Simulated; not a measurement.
# Collinear magnetic orders of hypothetical LaNi2Bi2, part 2 of 2

A self-consistent run ends on one state, which hangs on the start. Several orders of hypothetical LaNi2Bi2 are therefore started and their energies compared.

Plane-wave spin-polarised DFT; first run at PBE; each input names its own settings.

So far: Set-up; Coarse relaxation; Relaxing the structure. The relaxed cell has a = 4.588, c = 10.984 Å (conventional setting).

### Step 4. Run 1 (ferro ++)

Level of this step: PBE; plane-wave spin-polarised DFT, collinear, default PAW files, self-consistent single point.

The first start has every moment pointing the same way.

Contents of input.yaml:

```yaml
crystal:
  lattice:
    - [-2.29381987, 2.29381987, 5.49181032]
    - [2.29381987, -2.29381987, 5.49181032]
    - [2.29381987, 2.29381987, -5.49181032]
  atoms:
    - { symbol: La, position: [0.0, 0.0, 0.0] }
    - { symbol: Ni, position: [0.75, 0.25, 0.5], spin: 1.0 }
    - { symbol: Ni, position: [0.25, 0.75, 0.5], spin: 1.0 }
    - { symbol: Bi, position: [0.35931272, 0.35931272, 0.0] }
    - { symbol: Bi, position: [0.64068728, 0.64068728, 0.0] }
magnetization:
  spin_polarized: true
kpoints:
  mp_grid: { grid: [12, 12, 12] }
hamiltonian:
  xc: pbe
scf:
  occupations: { method: fermi_dirac, width: 0.05 }
  lower_state_search: "off"
checkpoint:
  write: ground.run
  compress: false
  write_wavefunctions: false
  write_every: 100000
output:
  write_density: true
  write_potential: true
  elf: true
  volumetric_format: npy
```

Run with:

```
> dft run input.yaml --threads 2 --pin off --max-ram 5120MiB --backend cpu --events-out ev --progress --plain --runs-dir out
```

Numbers of over 12 decimals in the logs are rounded to 6 here.

The program printed:

```text
[...]
Crystal: 5 atoms, lattice volume = 115.583 Å³
Basis set: ecut = 420 eV, 2283 PW (Γ)
Bands: 48, of which v1, the nominal top of the filled ones, is band 39 counted from 1 (38 counted from 0)
Symmetry: 16 space group operations
[...]
k-points: 163 of 1728
[...]
Starting moments: Σ|m| = 2 μB on 2 of 5 sites
[...]
SCF iter   1: F=—  HF=-42725.148893 eV  |F-HF|=—  |Δ(HF+E_count)|=         —  Δρ=8.12e-2 (↑1.79e-2 ↓8.12e-2)  dr2=7.40e0  dr2_m=2.15e0  M=0.276 μB ∫|m|=0.544 μB  β_m=0.30  ethr=3.10e-3  ⟨swp⟩=6.1  Hψ=53768  notcnv=0
[...]
SCF iter  17: F=-42724.275647 eV  HF=-42724.275647 eV  |F-HF|=2.18e-11  |Δ(HF+E_count)|=   4.41e-9  Δρ=2.32e-7 (↑2.32e-7 ↓1.53e-7)  dr2=9.15e-11  dr2_m=2.50e-11  M=-0.000 μB ∫|m|=0.000 μB  ethr=1.00e-12  ⟨swp⟩=2.0  Hψ=50539  notcnv=0
[...]
SCF 1 converged in 17 iterations: F = -42724.275647 eV  dr2 = 9.15e-11
[...]
SCF converged after 17 iterations
Magnetization: -0.0000 μB (38.5000 up, 38.5000 down)
Absolute magnetization: 0.0000 μB (∫|ρ↑−ρ↓|, with the PAW one-centre terms)
[...]
Per-site moments (μB) at R_I (Å): [(-3.4020486877266593e-6, 1.475897), (1.6002604423894662e-6, 1.067982), (1.6002604426886446e-6, 1.067982), (6.431184783737283e-7, 1.067982), (6.431184782384931e-7, 1.067982)]
Free energy (F): -42724.275647 eV
[...]
Internal energy: -42724.257059 eV  (E = F + TS)
E sigma→0 (E₀):  -42724.266353 eV
Entropy (-TS):   -0.018588 eV (-3.718 meV/atom)
Fermi energy:    13.559100 eV
[...]
--- Band table (eV; the first three rows and the last of 326) ---
  k-point 0 ↑: bands = [... 35 lower, 12.2422, 12.6488, 12.9278, 14.0493, 14.0493, 14.4167, 14.8958, 14.9312, ... 5 higher]
  k-point 1 ↑: bands = [... 35 lower, 12.2336, 12.6985, 12.8633, 13.6309, 14.2299, 14.5868, 14.8971, 14.9331, ... 5 higher]
  k-point 2 ↑: bands = [... 35 lower, 12.2275, 12.7446, 12.7912, 13.1979, 14.5385, 14.8111, 14.8882, 14.9315, ... 5 higher]
  k-point 162 ↓: bands = [... 35 lower, 12.6488, 13.4118, 13.5880, 13.7149, 14.6586, 14.6903, 14.7980, 14.7980, ... 5 higher]
```

Wall time 1.8 min (2 threads of Arm Neoverse V1, shared host); peak memory 1.3 GiB.

The site moment vanishes on all atoms.

The run ends non-magnetic by the rule used here (no moment over 0.15 μB; the largest is 0.000).

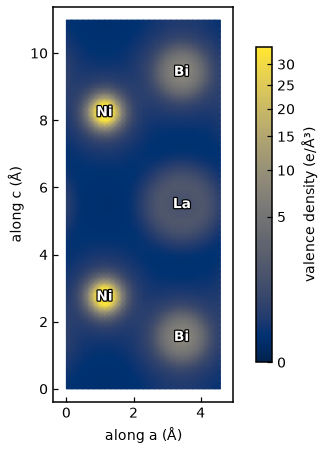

Valence density in the ac plane of the conventional cell at fractional y = 0.000, with atoms of La and Ni and Bi within 0.2 Å of it. It is the smooth field of the valence electrons, not physical close to the nuclei. The map starts off the cell's origin, so that atoms lie inside it. The colour scale is stretched toward low values.

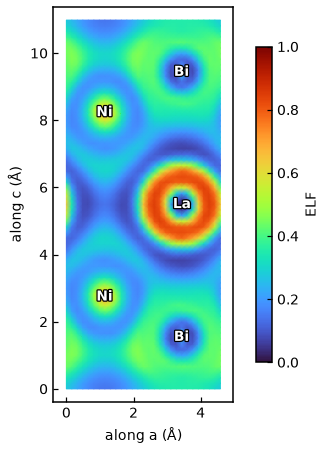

ELF in the ac plane of the conventional cell at fractional y = 0.000, with atoms of La and Ni and Bi within 0.2 Å of it. It is the smooth field of the valence electrons, not physical close to the nuclei. The map starts off the cell's origin, so that atoms lie inside it.

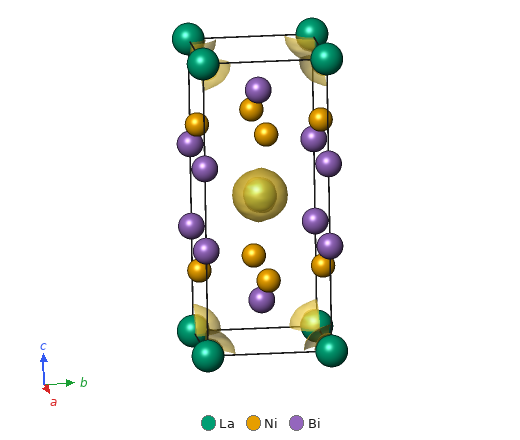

Surface of ELF = 0.77.

### Step 5. Start 2: antiferro +−

Now an order with opposed moments, at the same cutoff and smearing.

input.yaml, the sections that differ from step 4:

```yaml
crystal:
  lattice:
    - [-2.29381987, 2.29381987, 5.49181032]
    - [2.29381987, -2.29381987, 5.49181032]
    - [2.29381987, 2.29381987, -5.49181032]
  atoms:
    - { symbol: La, position: [0.0, 0.0, 0.0] }
    - { symbol: Ni, position: [0.75, 0.25, 0.5], spin: 1.0 }
    - { symbol: Ni, position: [0.25, 0.75, 0.5], spin: -1.0 }
    - { symbol: Bi, position: [0.35931272, 0.35931272, 0.0] }
    - { symbol: Bi, position: [0.64068728, 0.64068728, 0.0] }
# magnetization, kpoints, hamiltonian, scf, checkpoint: as in step 4
# output: removed
```

The program printed:

```text
[...]
Crystal: 5 atoms, lattice volume = 115.583 Å³
Basis set: ecut = 420 eV, 2283 PW (Γ)
Bands: 48, of which v1, the nominal top of the filled ones, is band 39 counted from 1 (38 counted from 0)
Symmetry: 8 space group operations
[...]
k-points: 163 of 1728 (time reversal used)
[...]
Starting moments: Σ|m| = 2 μB on 2 of 5 sites
Starting magnetic order: antiferromagnet; an inversion exchanges its spin sublattices: spin-degenerate at every k-point
[...]
SCF iter   1: F=—  HF=-42725.159164 eV  |F-HF|=—  |Δ(HF+E_count)|=         —  Δρ=5.76e-2 (↑5.76e-2 ↓5.76e-2)  dr2=7.32e0  dr2_m=2.02e0  M=-0.000 μB ∫|m|=0.544 μB  β_m=0.30  ethr=3.10e-3  ⟨swp⟩=6.1  Hψ=53954  notcnv=0
[...]
SCF iter  19: F=-42724.275647 eV  HF=-42724.275647 eV  |F-HF|=4.80e-10  |Δ(HF+E_count)|=  7.28e-11  Δρ=3.59e-7 (↑3.59e-7 ↓3.53e-7)  dr2=5.03e-10  dr2_m=1.45e-12  M=-0.000 μB ∫|m|=0.000 μB  ethr=8.10e-12  ⟨swp⟩=1.6  Hψ=35916  notcnv=0
[...]
SCF 1 converged in 19 iterations: F = -42724.275647 eV  dr2 = 5.03e-10
[...]
SCF converged after 19 iterations
Magnetization: -0.0000 μB (38.5000 up, 38.5000 down)
Absolute magnetization: 0.0000 μB (∫|ρ↑−ρ↓|, with the PAW one-centre terms)
[...]
Per-site moments (μB) at R_I (Å): [(5.397682199929612e-8, 1.475897), (-3.034126040686271e-7, 1.067982), (-1.0039027082181339e-7, 1.067982), (1.0292250122572408e-8, 1.067982), (1.029225039076037e-8, 1.067982)]
Free energy (F): -42724.275647 eV
[...]
Internal energy: -42724.257059 eV  (E = F + TS)
E sigma→0 (E₀):  -42724.266353 eV
Entropy (-TS):   -0.018588 eV (-3.718 meV/atom)
Fermi energy:    13.559099 eV
[...]
```

It took 3.2 min on 2 threads; peak memory 1.3 GiB.

The site moment vanishes on all atoms.

The run ends non-magnetic by the rule used here (no moment over 0.15 μB; the largest is 0.000).

### Step 6. Results

| Quantity | Value |
| --- | --- |
| lowest state found | non-magnetic |
| starts that kept a moment | 0 of 2 |

None of the 2 starts keeps a moment, so these runs find no magnetism at this level; orders in larger cells may still exist. The runs' energies spread over under 0.001 meV an atom. Over both relaxations the volume changed by +24.2 %. The shortest Ni–Ni distance went from 2.83 to 3.24 Å.

**Limits.** Only free energies at a smearing of 0.05 eV are compared; with states at the Fermi level the differences shift at zero width. Only the starts of this study were tried; further patterns, canted and longer-period orders are not in the ranking. The program's own search for lower states was off in the run that this rests on. The compound is invented; its stability against other structures was not tested.

[Logs and program files are shortened in this print: banners, set-up blocks, solver, clock and traceback lines can be left out without a mark of their own.]

[Logs are printed without paths, hosts, clocks, repeated set-up lines and the standing remarks that a program may print on its own settings, such as how far it seeks lower states.]

[Hosts, paths, dates, database ids (printed as entryN), source tags and the programs' standing remarks are cut or masked in the printed files.]

[Where a cell is said to come from a database of computed structures, the database is the Materials Project.]
